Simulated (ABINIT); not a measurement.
# BeS (F-43m): G0W0 in ABINIT against the screening cutoff in the self-energy, part 2 of 2

Aim: move the screening cutoff in the self-energy of a G0W0 run on BeS (F-43m) over a wide range.

ABINIT 10.8.3; PBE and many-body steps on it, plane waves. Known limits of the many-body steps: not at the basis limit; coarse k mesh.

So far. Step 2 (Screening, 4×4×4 mesh, 90 bands, screening to 217.7 eV): Local fields lower ε∞ by 14 %. On a Γ-centred mesh this coarse the value itself is usually too large, while a short band sum pulls it down. Step 5 (2.8 Ha): The gap on the mesh goes from 3.11 eV to 4.34 eV, a correction of +1.23 eV.

The database entry behind the starting cell differs from later determinations by our own check (0.1 to 0.3 % short, probably kX units), so it need not match the best structure at ambient conditions.

## Step 6: 4 Ha

Level of this step: G0W0 on PBE, plane waves, norm-conserving pseudopotentials (ABINIT).

File run.abi:

```
acell 3*1.0 Angstrom
rprim 
  0.000000000000 2.425000000000 2.425000000000
  2.425000000000 -0.000000000000 2.425000000000
  2.425000000000 2.425000000000 -0.000000000000
ntypat 2
znucl 4 16
natom 2
typat 1 2
xred 
  0.000000000000 0.000000000000 0.000000000000
  0.250000000000 0.250000000000 0.250000000000
pp_dirpath "pseudos"
pseudos "Be.upf, S.upf"
ecut 38
ngkpt 4 4 4
nshiftk 1
shiftk 0 0 0
kptopt 1
chksymbreak 0
istwfk *1
occopt 1
irdwfk 1
optdriver 4
nband 90
gwcalctyp 0
ecutsigx 38
symsigma 1
nkptgw 2
kptgw 
  0.0000000000 0.0000000000 0.0000000000
  0.5000000000 0.5000000000 0.0000000000
bdgw 
  3 8
  4 7
ecuteps 4
irdscr 1
ppmodel 1
indata_prefix "in"
outdata_prefix "out"
tmpdata_prefix "tmp"
```

Started as:

```
> OMP_NUM_THREADS=1 mpirun -n 4 abinit run.abi > log
```

The program printed:

```text
.Version 10.8.3 of ABINIT. v10.8.2 released Aug 2026.

 Symmetries : space group F-4 3 m (#216); Bravais cF (face-center cubic)
[... echo of the input left out ...]
== DATASET  1 ==================================================================
-   mpi_nproc: 4, omp_nthreads: 1 (-1 if OMP is not activated)

--- !DatasetInfo
iteration_state: {dtset: 1, }
dimensions: {natom: 2, nkpt: 8, mband: 90, nsppol: 1, nspinor: 1, nspden: 1, mpw: 2180, }
cutoff_energies: {ecut:  38.0, pawecutdg:  -1.0, }
[...]
Band     E0 <VxcDFT>   SigX SigC(E0)      Z dSigC/dE  Sig(E)    E-E0       E
[...]
6   6.935  -9.342  -5.026  -3.847   0.825  -0.212  -8.955   0.387   7.322
        7   8.740 -10.497  -5.690  -4.053   0.818  -0.223  -9.880   0.617   9.357

== END DATASET(S) ==============================================================
================================================================================

 -outvars: echo values of variables after computation  --------
           etotal      0.0000000000E+00
            nband          90
             nkpt           8
          spgroup         216
 [... the other variables as echoed above ...]

 Calculation completed.
```

It took 3 s on 4 MPI ranks of Arm Neoverse V1, shared host; peak memory 0.12 GiB; 12 s of CPU time.

Numbers from this step:

* G0W0 gap on the points computed: 4.418 eV
* starting gap on the mesh: 3.113 eV
* k of the valence top: 0, 0, 0
* k of the conduction bottom: 0.5, 0.5, 0
* least direct G0W0 gap on the computed points: 7.224 eV

Against the run before, the gap moves by +0.078 eV.

## Step 7: 6 Ha

run.abi, as its differences from that of step 6:

```diff
@@ -35,3 +35,3 @@
   4 7
-ecuteps 4
+ecuteps 6
 irdscr 1
```

The program printed:

```text
.Version 10.8.3 of ABINIT. v10.8.2 released Aug 2026.

 Symmetries : space group F-4 3 m (#216); Bravais cF (face-center cubic)
[... echo of the input left out ...]
== DATASET  1 ==================================================================
-   mpi_nproc: 4, omp_nthreads: 1 (-1 if OMP is not activated)

--- !DatasetInfo
iteration_state: {dtset: 1, }
dimensions: {natom: 2, nkpt: 8, mband: 90, nsppol: 1, nspinor: 1, nspden: 1, mpw: 2180, }
cutoff_energies: {ecut:  38.0, pawecutdg:  -1.0, }
[...]
Band     E0 <VxcDFT>   SigX SigC(E0)      Z dSigC/dE  Sig(E)    E-E0       E
[...]
6   6.935  -9.342  -5.026  -3.862   0.824  -0.213  -8.968   0.374   7.309
        7   8.740 -10.497  -5.690  -4.070   0.817  -0.224  -9.894   0.603   9.343

== END DATASET(S) ==============================================================
================================================================================

 -outvars: echo values of variables after computation  --------
           etotal      0.0000000000E+00
            nband          90
             nkpt           8
          spgroup         216
 [... the other variables as echoed above ...]

 Calculation completed.
```

Wall time 4.4 s (4 MPI ranks); peak memory 0.5 GiB; 17 s of CPU time.

Numbers from this step:

- G0W0 gap on the points computed: 4.509 eV
- starting gap on the mesh: 3.113 eV
- k of the valence top: 0, 0, 0
- k of the conduction bottom: 0.5, 0.5, 0
- least direct G0W0 gap on the computed points: 7.284 eV

Against the run before, the gap moves by +0.091 eV.

## Step 8: 8 Ha

run.abi, as its differences from that of step 7:

```diff
@@ -35,3 +35,3 @@
   4 7
-ecuteps 6
+ecuteps 8
 irdscr 1
```

The program printed:

```text
.Version 10.8.3 of ABINIT. v10.8.2 released Aug 2026.

 Symmetries : space group F-4 3 m (#216); Bravais cF (face-center cubic)
[... echo of the input left out ...]
== DATASET  1 ==================================================================
-   mpi_nproc: 4, omp_nthreads: 1 (-1 if OMP is not activated)

--- !DatasetInfo
iteration_state: {dtset: 1, }
dimensions: {natom: 2, nkpt: 8, mband: 90, nsppol: 1, nspinor: 1, nspden: 1, mpw: 2180, }
cutoff_energies: {ecut:  38.0, pawecutdg:  -1.0, }
[...]
Band     E0 <VxcDFT>   SigX SigC(E0)      Z dSigC/dE  Sig(E)    E-E0       E
[...]
6   6.935  -9.342  -5.026  -3.866   0.824  -0.213  -8.971   0.371   7.306
        7   8.740 -10.497  -5.690  -4.073   0.817  -0.224  -9.897   0.601   9.341

== END DATASET(S) ==============================================================
================================================================================

 -outvars: echo values of variables after computation  --------
           etotal      0.0000000000E+00
            nband          90
             nkpt           8
          spgroup         216
 [... the other variables as echoed above ...]

 Calculation completed.
```

Elapsed: 5.8 s, on 4 MPI ranks; peak memory 0.47 GiB; 23 s of CPU time.

This step gave:

| Quantity | Value |
| --- | --- |
| G0W0 gap on the points computed | 4.525 eV |
| starting gap on the mesh | 3.113 eV |
| k of the valence top | 0, 0, 0 |
| k of the conduction bottom | 0.5, 0.5, 0 |
| least direct G0W0 gap on the computed points | 7.293 eV |

Against the run before, the gap moves by +0.016 eV.

## Step 9: Side by side

Times are wall times on 4 MPI ranks of Arm Neoverse V1, shared host, good to a factor of about two. A run's time includes the screening step that it read.

| run | mesh | bands | screening cutoff (eV) | DFT gap (eV) | gap on the mesh (eV) | direct (eV) | ε∞ used | time |
| --- | --- | --- | --- | --- | --- | --- | --- | --- |
| 0.8 Ha | 4×4×4 | 90 | 21.8 | 3.113 | 4.350 | 7.228 | 5.75 | 10 s |
| 1.6 Ha | 4×4×4 | 90 | 43.5 | 3.113 | 4.152 | 7.034 | 5.75 | 10 s |
| 2.8 Ha | 4×4×4 | 90 | 76.2 | 3.113 | 4.340 | 7.164 | 5.75 | 10 s |
| 4 Ha | 4×4×4 | 90 | 108.8 | 3.113 | 4.418 | 7.224 | 5.75 | 11 s |
| 6 Ha | 4×4×4 | 90 | 163.3 | 3.113 | 4.509 | 7.284 | 5.75 | 12 s |
| 8 Ha | 4×4×4 | 90 | 217.7 | 3.113 | 4.525 | 7.293 | 5.75 | 13 s |

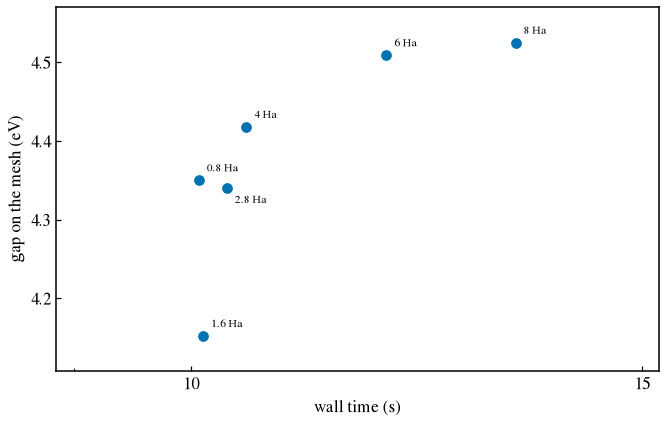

Result against wall time.

## Step 10: Summary of results

```
0.8 Ha       : 4.350 eV
1.6 Ha       : 4.152 eV
2.8 Ha       : 4.340 eV
4 Ha         : 4.418 eV
6 Ha         : 4.509 eV
8 Ha         : 4.525 eV
known limits : not at the basis limit; coarse k mesh
```

The setting moved: screening cutoff in the self-energy. From 0.8 Ha to 8 Ha the gap moves by +0.18 eV, not steadily: it passes through 4.15 eV. The last step still moves it by +0.016 eV. Bands and screening cutoff are coupled, so a series along one setting does not show full convergence. Bands and cutoff are finite, so the gap is not at the basis limit. The miss can reach some tenths of an eV and take either sign; the mesh is an error of its own. In the G0W0 runs levels were corrected at 2 k points alone, so a gap called «on the mesh» is the least over those, and an edge elsewhere would be missed. The 4×4×4 mesh is coarse for this cell, which bears on the long-range parts of exchange and screening.

[Paths, hosts, dates, memory and timing lines, banners, echoed tables and standing remarks are left out of the program output.]

[Logs are printed without paths, hosts, clocks, repeated set-up lines and the standing remarks that a program may print on its own settings, such as how far it seeks lower states.]

[Runs of the session that timed out or met a known fault of the program may be left out.]

[Hosts, paths, dates, database ids (printed as entryN), source tags and the programs' standing remarks are cut or masked in the printed files.]

[G0W0 gaps are taken among the corrected bands and points alone; a level outside them can change the order at an edge.]

[Where the unnamed code stands beside ABINIT at settings called matched, ABINIT's density can come from a denser mesh and the files from another edition; pairs whose starting gaps differed by over 0.03 eV were left out, so agreement reads better than it is.]
